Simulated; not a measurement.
**PHS (singlet): one geometry, many settings at a displaced geometry (v1)**

Aim: run PHS (singlet) at one geometry under a spread of methods and options, and see what each costs and gives.

Computed with an electronic-structure code, Gaussian basis. Level: the settings change from run to run.

12 further runs of the same task are left out: 1 for a mislabelled method, 5 that didn't finish, 6 set aside as unsound or not needed.

## 1. What is computed

The geometry is a PBE0/def2-TZVP stationary point (not a proven minimum) with its atoms shifted at random (size 0.040 Å).

3 atoms, charge 0, spin multiplicity 1.

Atoms are counted from 1 here; the program's logs count them from 0.

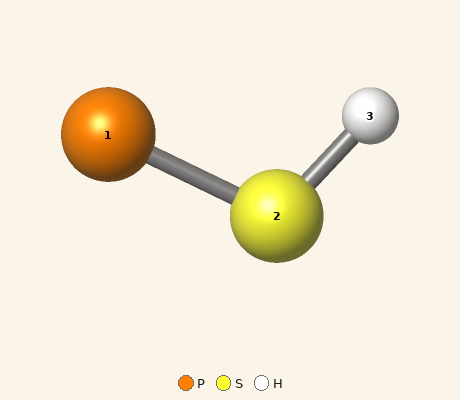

The structure; phosphorus orange, sulfur yellow, hydrogen white; atoms are numbered from 1 in the order of the file.

## 2. CCSD on RHF/6-31G*

The input, in.yaml:

```yaml
crystal:
  periodic: [false, false, false]
  atoms:
    - {symbol: P, position_ang: [-0.000325, 0.045021, 1.023554]}
    - {symbol: S, position_ang: [-0.001158, -0.083227, -0.942854]}
    - {symbol: H, position_ang: [0.046806, 1.264171, -1.459122]}
basis:
  gaussian: {orbitals: "6-31G*"}
magnetization: {spin_polarized: false}
correlation: {method: ccsd, electrons: outside_noble_gas}
output: {forces: true}
```

Launch:

```sh
> dft run in.yaml --threads 1 --pin off --events-out ev --progress --plain --max-ram 2393MiB
```

Standard output, cut to the lines that bear on the results:

```text
Functional definition: HF
  name "HF"
  cite "Fock, Z. Phys. 61, 126 (1930) doi:10.1007/BF01340294"
  parent pbe
[...]
366 factors; integrals over basis functions are off by at most 9.0e-4 eV
[...]
mean field -20102.38404981 eV, -738.7489879452 hartree, gradient 3.3e-6 eV, S^2 0.000000; 1 other end points of the search recorded, 0 dependent functions left out; unrestricted orbitals would lower it
determinant -20102.38404981 eV, -738.7489879452 hartree, with singles and doubles -20109.09554308 eV, -738.9956307735 hartree
determinant -20100.57411946 eV, -738.6824742316 hartree, with singles and doubles -20107.11619162 eV, -738.9228909490 hartree
10 core orbitals not correlated: weight in the atoms' cores, before any rotation towards them, 1.000 or more for the frozen orbitals, at most 0.000 for the correlated occupied ones
reference -20102.38404981 eV, -738.7489879452 hartree; 6, 6 occupied and 24, 24 virtual orbitals, 366 factors
second order -5.78422364 eV of doubles, -0.00000000 eV of singles
cycle   1  -6.71172791 eV  change   -2.3e-4 eV  update   1.3e-3
[...]
cycle  10  -6.71230223 eV  change   -2.2e-7 eV  update   5.6e-7
[...]
Total energy: -20109.09635204 eV, -738.9956605023 hartree
Atom 0 at    -0.000325     0.045021     1.023554 Å, force    -0.001754    -0.027194     0.434995 eV/Å
Atom 1 at    -0.001158    -0.083227    -0.942854 Å, force     0.044750     1.239239    -0.818311 eV/Å
Atom 2 at     0.046806     1.264171    -1.459122 Å, force    -0.042996    -1.212045     0.383317 eV/Å
Dipole moment:     0.006745     0.182675    -0.200906 e Å
```

Run time: 0.87 s. Hardware: 1 thread of Arm Neoverse V1, shared host.

From the report: correlation -6.7123 eV; T1 0.027; largest double amplitude 0.09.

## 3. NEVPT2(6,5)/cc-pVDZ

in.yaml, as its differences from that of step 2:

```diff
@@ -7,5 +7,4 @@
 basis:
-  gaussian: {orbitals: "6-31G*"}
-magnetization: {spin_polarized: false}
-correlation: {method: ccsd, electrons: outside_noble_gas}
+  gaussian: {orbitals: cc-pVDZ}
+correlation: {method: sc_nevpt2, electrons: outside_noble_gas, active_space: {window: {electrons: 6, orbitals: 5}}}
 output: {forces: true}
```

Launched as before.

Standard output, cut to the lines that bear on the results:

```text
Functional definition: HF
  name "HF"
  cite "Fock, Z. Phys. 61, 126 (1930) doi:10.1007/BF01340294"
  parent pbe
[...]
429 factors; integrals over basis functions are off by at most 1.3e-3 eV
[...]
mean field -20103.61612736 eV, -738.7942659602 hartree, gradient 1.1e-6 eV, S^2 0.000000; 0 other end points of the search recorded, 0 dependent functions left out; unrestricted orbitals would lower it
reference -20103.61612736 eV, -738.7942659602 hartree; 16, 16 occupied and 25, 25 virtual orbitals, 429 factors
state -20104.63540200 eV, -738.8317236122 hartree
state -20104.63540200 eV, -738.8317236122 hartree; corrected -20110.09222762 eV, -739.0322582548 hartree
[...]
Total energy: -20110.09222762 eV, -739.0322582548 hartree
Atom 0 at    -0.000325     0.045021     1.023554 Å, force     0.000440     0.063400     0.956618 eV/Å
Atom 1 at    -0.001158    -0.083227    -0.942854 Å, force     0.040909     1.098099    -1.403131 eV/Å
Atom 2 at     0.046806     1.264171    -1.459122 Å, force    -0.041349    -1.161499     0.446513 eV/Å
Dipole moment:     0.006328     0.170045    -0.213590 e Å
```

Run time: 1.3 s. Hardware: 1 thread of Arm Neoverse V1, shared host.

From the report: 52 determinants; active occupations 1.99, 1.97, 1.96, 0.05, 0.03.

## 4. BCCD on UHF/6-31G

The input, in.yaml:

```yaml
crystal:
  periodic: [false, false, false]
  atoms:
    - {symbol: P, position_ang: [-0.000325, 0.045021, 1.023554]}
    - {symbol: S, position_ang: [-0.001158, -0.083227, -0.942854]}
    - {symbol: H, position_ang: [0.046806, 1.264171, -1.459122]}
basis:
  gaussian: {orbitals: 6-31G, fitting: {mean_field: def2-universal-jkfit}}
magnetization: {spin_polarized: true, initial_magnetization: 0}
correlation: {method: bccd, electrons: outside_noble_gas}
```

Same command.

Standard output, cut to the lines that bear on the results:

```text
Functional definition: HF
  name "HF"
  cite "Fock, Z. Phys. 61, 126 (1930) doi:10.1007/BF01340294"
  parent pbe
[...]
274 factors; integrals over basis functions are off by at most 9.4e-2 eV
[...]
mean field -20100.82018878 eV, -738.6915171122 hartree, gradient 3.7e-6 eV, S^2 0.874810; 12 other end points of the search recorded, 0 dependent functions left out
determinant -20100.82018878 eV, -738.6915171122 hartree, with singles and doubles -20103.82837508 eV, -738.8020659198 hartree
determinant -20100.71230400 eV, -738.6875524198 hartree, with singles and doubles -20103.65893156 eV, -738.7958389854 hartree
determinant -20100.82018878 eV, -738.6915171122 hartree, with singles and doubles -20103.84774289 eV, -738.8027776737 hartree
determinant -20100.71230400 eV, -738.6875524198 hartree, with singles and doubles -20103.75822551 eV, -738.7994879707 hartree
10 core orbitals not correlated: weight in the atoms' cores, before any rotation towards them, 1.000 or more for the frozen orbitals, at most 0.000 for the correlated occupied ones
reference -20100.82018878 eV, -738.6915171122 hartree; 6, 6 occupied and 12, 12 virtual orbitals, 274 factors
second order -2.35665811 eV of doubles, -0.00000000 eV of singles
cycle   1  -3.01346989 eV  change    1.4e-2 eV  update   1.4e-2
[...]
cycle  14  -3.00679667 eV  change    2.9e-7 eV  update   4.7e-6
WARN: the results are in doubt because among natural orbitals full CI differs from the method by +0.227 eV
Total energy: -20103.82698545 eV, -738.8020148519 hartree
In doubt: among natural orbitals full CI differs from the method by +0.227 eV
```

Run time: 1.7 s. Hardware: 1 thread of Arm Neoverse V1, shared host.

From the report: ⟨S²⟩ of the determinant 0.875 (pure singlet: 0.00); correlation -3.0068 eV; largest double amplitude 0.22. The determinant is far from a pure spin state, so its energy mixes those of several spin states (harmless only where they are near-degenerate, as at dissociation). The program marks this result as in doubt; its last lines say why.

## 5. CCSDT(Q) on RHF/STO-3G

The input, in.yaml:

```yaml
crystal:
  periodic: [false, false, false]
  atoms:
    - {symbol: P, position_ang: [-0.000325, 0.045021, 1.023554]}
    - {symbol: S, position_ang: [-0.001158, -0.083227, -0.942854]}
    - {symbol: H, position_ang: [0.046806, 1.264171, -1.459122]}
basis:
  gaussian: {orbitals: STO-3G}
magnetization: {spin_polarized: false}
correlation: {method: ccsdt_q, electrons: outside_noble_gas}
```

The command is unchanged.

Standard output, cut to the lines that bear on the results:

```text
Functional definition: HF
  name "HF"
  cite "Fock, Z. Phys. 61, 126 (1930) doi:10.1007/BF01340294"
  parent pbe
[...]
313 factors; integrals over basis functions are off by at most 2.7e-8 eV
[...]
mean field -19879.76139025 eV, -730.5677561053 hartree, gradient 6.0e-6 eV, S^2 0.000000; 3 other end points of the search recorded, 0 dependent functions left out; unrestricted orbitals would lower it
determinant -19879.76139025 eV, -730.5677561053 hartree, with singles and doubles -19881.85072978 eV, -730.6445379169 hartree
determinant -19878.18230343 eV, -730.5097257350 hartree, with singles and doubles -19879.74423208 eV, -730.5671255543 hartree
10 core orbitals not correlated: weight in the atoms' cores, before any rotation towards them, 1.000 or more for the frozen orbitals, at most 0.000 for the correlated occupied ones
reference -19879.76139025 eV, -730.5677561053 hartree; 6, 6 occupied and 3, 3 virtual orbitals, 313 factors
second order -1.48068589 eV of doubles, -0.00000000 eV of singles
cycle   1  -1.77793336 eV  change   -3.0e-1 eV  update   9.4e-2
[...]
cycle  17  -2.19999666 eV  change   -7.2e-7 eV  update   7.2e-7
perturbative correction -0.00307032 eV, -0.0001128321 hartree
Total energy: -19881.96445723 eV, -730.6487173236 hartree
```

It took 0.45 s on 1 thread of Arm Neoverse V1, shared host.

From the report: correlation -2.2031 eV; T1 0.031; largest double amplitude 0.15.

## 6. NEVPT2(2,4)/STO-3G

in.yaml, as its differences from that of step 5:

```diff
@@ -8,3 +8,3 @@
   gaussian: {orbitals: STO-3G}
-magnetization: {spin_polarized: false}
-correlation: {method: ccsdt_q, electrons: outside_noble_gas}
+correlation: {method: sc_nevpt2, electrons: outside_noble_gas, active_space: {window: {electrons: 2, orbitals: 4}, states: [{multiplicity: 1, weights: [0.5, 1]}]}}
+output: {forces: true}
```

Launched as before.

Standard output, cut to the lines that bear on the results:

```text
Functional definition: HF
  name "HF"
  cite "Fock, Z. Phys. 61, 126 (1930) doi:10.1007/BF01340294"
  parent pbe
[...]
313 factors; integrals over basis functions are off by at most 2.7e-8 eV
[...]
mean field -19879.76139025 eV, -730.5677561053 hartree, gradient 6.0e-6 eV, S^2 0.000000; 2 other end points of the search recorded, 0 dependent functions left out; unrestricted orbitals would lower it
reference -19879.76139025 eV, -730.5677561053 hartree; 16, 16 occupied and 3, 3 virtual orbitals, 313 factors
state -19880.03793743 eV, -730.5779190269 hartree
state -19879.72404740 eV, -730.5663837812 hartree
state -19880.03793743 eV, -730.5779190269 hartree; corrected -19881.05823253 eV, -730.6154141803 hartree
state -19879.72404740 eV, -730.5663837812 hartree; corrected -19880.53835574 eV, -730.5963090605 hartree
[...]
Total energy: -19880.71164800 eV, -730.6026774337 hartree
Atom 0 at    -0.000325     0.045021     1.023554 Å, force     0.013071     0.500843     2.377457 eV/Å
Atom 1 at    -0.001158    -0.083227    -0.942854 Å, force     0.060804     1.548181    -3.667205 eV/Å
Atom 2 at     0.046806     1.264171    -1.459122 Å, force    -0.073875    -2.049025     1.289748 eV/Å
Dipole moment:     0.005443     0.156482     0.009015 e Å
```

Run time: 0.3 s. Hardware: 1 thread of Arm Neoverse V1, shared host.

From the report: 10 determinants; active occupations (of the averaged states) 1.25, 0.75, 0.00, 0.00.

## 7. CCSD(T) on RHF/cc-pVTZ-DK

The input, in.yaml:

```yaml
crystal:
  periodic: [false, false, false]
  atoms:
    - {symbol: P, position_ang: [-0.000325, 0.045021, 1.023554]}
    - {symbol: S, position_ang: [-0.001158, -0.083227, -0.942854]}
    - {symbol: H, position_ang: [0.046806, 1.264171, -1.459122]}
basis:
  gaussian: {orbitals: cc-pVTZ-DK}
magnetization: {spin_polarized: false}
correlation: {method: ccsd_t, electrons: valence, diis_vectors: 2}
```

The command is unchanged.

Standard output, cut to the lines that bear on the results:

```text
Functional definition: HF
  name "HF"
  cite "Fock, Z. Phys. 61, 126 (1930) doi:10.1007/BF01340294"
  parent pbe
[...]
469 factors; integrals over basis functions are off by at most 9.6e-4 eV
[...]
mean field -20156.06125183 eV, -740.7215887356 hartree, gradient 3.7e-6 eV, S^2 0.000000; 1 other end points of the search recorded, 0 dependent functions left out; unrestricted orbitals would lower it
determinant -20156.06125183 eV, -740.7215887356 hartree, with singles and doubles -20165.40501074 eV, -741.0649655424 hartree
determinant -20154.22379674 eV, -740.6540635066 hartree, with singles and doubles -20163.53553314 eV, -740.9962635077 hartree
10 core orbitals not correlated: weight in the atoms' cores, before any rotation towards them, 1.000 or more for the frozen orbitals, at most 0.000 for the correlated occupied ones
reference -20156.06125183 eV, -740.7215887356 hartree; 6, 6 occupied and 66, 66 virtual orbitals, 469 factors
second order -8.33169445 eV of doubles, -0.00000000 eV of singles
cycle   1  -9.25165287 eV  change   -3.8e-1 eV  update   2.0e-2
[...]
cycle  10  -9.27068021 eV  change   -5.5e-6 eV  update   1.0e-5
perturbative correction -0.50806885 eV, -0.0186711857 hartree
Total energy: -20165.84000089 eV, -741.0809511352 hartree
Relativity: scalar
```

Wall time 2 s (1 thread of Arm Neoverse V1, shared host).

From the report: correlation -9.7787 eV; T1 0.024; largest double amplitude 0.08.

## 8. MP2 on RHF/6-31G

in.yaml, as its differences from that of step 7:

```diff
@@ -7,4 +7,6 @@
 basis:
-  gaussian: {orbitals: cc-pVTZ-DK}
+  gaussian: {orbitals: 6-31G}
 magnetization: {spin_polarized: false}
-correlation: {method: ccsd_t, electrons: valence, diis_vectors: 2}
+correlation: {method: mp2, electrons: all}
+accuracy: high
+output: {forces: true}
```

Same command.

Standard output, cut to the lines that bear on the results:

```text
Functional definition: HF
  name "HF"
  cite "Fock, Z. Phys. 61, 126 (1930) doi:10.1007/BF01340294"
  parent pbe
[...]
575 factors; integrals over basis functions are off by at most 4.0e-9 eV
[...]
mean field -20100.36927403 eV, -738.6749463011 hartree, gradient 3.0e-8 eV, S^2 0.000000; 2 other end points of the search recorded, 0 dependent functions left out; unrestricted orbitals would lower it
reference -20100.36927403 eV, -738.6749463011 hartree; 16, 16 occupied and 12, 12 virtual orbitals, 575 factors
second order -2.91293102 eV of doubles, -0.00000000 eV of singles
[...]
Total energy: -20103.28220505 eV, -738.7819945416 hartree
Atom 0 at    -0.000325     0.045021     1.023554 Å, force    -0.003797     0.110305     4.128423 eV/Å
Atom 1 at    -0.001158    -0.083227    -0.942854 Å, force     0.030375     0.648395    -4.187155 eV/Å
Atom 2 at     0.046806     1.264171    -1.459122 Å, force    -0.026578    -0.758700     0.058732 eV/Å
Dipole moment:     0.009150     0.250987    -0.212478 e Å
```

It took 0.78 s on 1 thread of Arm Neoverse V1, shared host.

## 9. BCCD(T)/6-31G*

The input, in.yaml:

```yaml
crystal:
  periodic: [false, false, false]
  atoms:
    - {symbol: P, position_ang: [-0.000325, 0.045021, 1.023554]}
    - {symbol: S, position_ang: [-0.001158, -0.083227, -0.942854]}
    - {symbol: H, position_ang: [0.046806, 1.264171, -1.459122]}
basis:
  gaussian: {orbitals: "6-31G*", point_charges: [{charge: -1.00, position_ang: [2.841, -0.565, -0.538]}]}
magnetization: {spin_polarized: true, initial_magnetization: 0}
hamiltonian: {xc: {name: PBE0}}
correlation: {method: bccd_t, electrons: all}
accuracy: high
scf: {lower_state_search: off}
```

The command is unchanged.

Standard output, cut to the lines that bear on the results:

```text
Functional definition: PBE0
  name "PBE0"
  cite "Adamo & Barone, J. Chem. Phys. 110, 6158 (1999) doi:10.1063/1.478522"
  cite "Perdew, Burke & Ernzerhof, Phys. Rev. Lett. 77, 3865 (1996) doi:10.1103/PhysRevLett.77.3865"
  parent pbe
[...]
698 factors; integrals over basis functions are off by at most 3.1e-9 eV
[...]
mean field -20130.59927303 eV, -739.7858782735 hartree, gradient 7.5e-8 eV, S^2 0.000000; 0 other end points of the search recorded, 0 dependent functions left out
reference -20102.36947996 eV, -738.7484525131 hartree; 16, 16 occupied and 24, 24 virtual orbitals, 698 factors
second order -6.88109217 eV of doubles, -0.27045215 eV of singles
cycle   1  -7.29615506 eV  change   -1.5e-1 eV  update   9.5e-2
[...]
cycle  28  -7.62014561 eV  change  -7.2e-10 eV  update   3.1e-9
perturbative correction -0.31952678 eV, -0.0117423925 hartree
Total energy: -20110.30915235 eV, -739.0402300918 hartree
Checks for a lower state left out: stability, starts, cluster_reference, orbital_swaps, neighbouring_geometries, increment
```

It took 13 s on 1 thread of Arm Neoverse V1, shared host; peak memory 0.25 GiB.

From the report: ⟨S²⟩ of the determinant 0.000 (pure singlet: 0.00); correlation -7.9397 eV; largest double amplitude 0.09.

## 10. CCSD(T) on UHF/aug-cc-pVDZ

The input, in.yaml:

```yaml
crystal:
  periodic: [false, false, false]
  atoms:
    - {symbol: P, position_ang: [-0.000325, 0.045021, 1.023554]}
    - {symbol: S, position_ang: [-0.001158, -0.083227, -0.942854]}
    - {symbol: H, position_ang: [0.046806, 1.264171, -1.459122]}
basis:
  gaussian: {orbitals: aug-cc-pVDZ}
magnetization: {spin_polarized: true, initial_magnetization: 0}
correlation: {method: ccsd_t, electrons: outside_noble_gas}
```

Same command.

Standard output, cut to the lines that bear on the results:

```text
Functional definition: HF
  name "HF"
  cite "Fock, Z. Phys. 61, 126 (1930) doi:10.1007/BF01340294"
  parent pbe
[...]
645 factors; integrals over basis functions are off by at most 9.7e-4 eV
[...]
mean field -20104.34863789 eV, -738.8211852256 hartree, gradient 1.9e-6 eV, S^2 0.920437; 10 other end points of the search recorded, 0 dependent functions left out
determinant -20104.34863789 eV, -738.8211852256 hartree, with singles and doubles -20111.52071537 eV, -739.0847542116 hartree
determinant -20104.23091793 eV, -738.8168590968 hartree, with singles and doubles -20111.29505727 eV, -739.0764614293 hartree
determinant -20104.34863789 eV, -738.8211852256 hartree, with singles and doubles -20111.54591244 eV, -739.0856801867 hartree
determinant -20104.23091793 eV, -738.8168590968 hartree, with singles and doubles -20111.31522026 eV, -739.0772024054 hartree
determinant -20103.78225167 eV, -738.8003709158 hartree, with singles and doubles -20111.47174382 eV, -739.0829545401 hartree
determinant -20101.93215038 eV, -738.7323809474 hartree, with singles and doubles -20109.54992066 eV, -739.0123288419 hartree
10 core orbitals not correlated: weight in the atoms' cores, before any rotation towards them, 1.000 or more for the frozen orbitals, at most 0.000 for the correlated occupied ones
reference -20104.34863789 eV, -738.8211852256 hartree; 6, 6 occupied and 47, 47 virtual orbitals, 645 factors
second order -6.18373706 eV of doubles, -0.00000000 eV of singles
cycle   1  -7.19727534 eV  change   -7.9e-7 eV  update   3.7e-6
perturbative correction -0.30482848 eV, -0.0112022402 hartree
Total energy: -20111.85074172 eV, -739.0968824560 hartree
```

Wall time 15 s (1 thread of Arm Neoverse V1, shared host).

From the report: ⟨S²⟩ of the determinant 0.920 (pure singlet: 0.00); correlation -7.5021 eV; T1 0.059; largest double amplitude 0.04. The determinant is far from a pure spin state, so its energy mixes those of several spin states (harmless only where they are near-degenerate, as at dissociation).

## 11. All runs side by side

 † marks a result that the program doubts.

```csv
level,correlated,functions,energy (eV),time
CCSD on RHF/6-31G*,outside noble gas,40,-20109.0964,0.87 s
"NEVPT2(6,5)/cc-pVDZ",outside noble gas,41,-20110.0922,1.3 s
BCCD on UHF/6-31G †,outside noble gas,28,-20103.8270,1.7 s
CCSDT(Q) on RHF/STO-3G,outside noble gas,19,-19881.9645,0.45 s
"NEVPT2(2,4)/STO-3G (mean of several states)",outside noble gas,19,-19880.7116,0.3 s
CCSD(T) on RHF/cc-pVTZ-DK,valence,82,-20165.8400,2 s
MP2 on RHF/6-31G,all,28,-20103.2822,0.78 s
"BCCD(T)/6-31G* (beside a point charge, on PBE0 orbitals)",all,40,-20110.3092,13 s
CCSD(T) on UHF/aug-cc-pVDZ,outside noble gas,63,-20111.8507,15 s
```

## 12. Summary of results

| quantity | value |
| --- | --- |
| runs | 9 |
| quickest | NEVPT2(2,4)/STO-3G (mean of several states), 0.3 s |
| slowest | CCSD(T) on UHF/aug-cc-pVDZ, 15 s |

In words: Total energies in different bases, with other cores or another treatment of relativity can't be set against each other. CCSD(T) on UHF/aug-cc-pVDZ took 48 times as long as NEVPT2(2,4)/STO-3G (mean of several states); the jobs differ in more than the method.
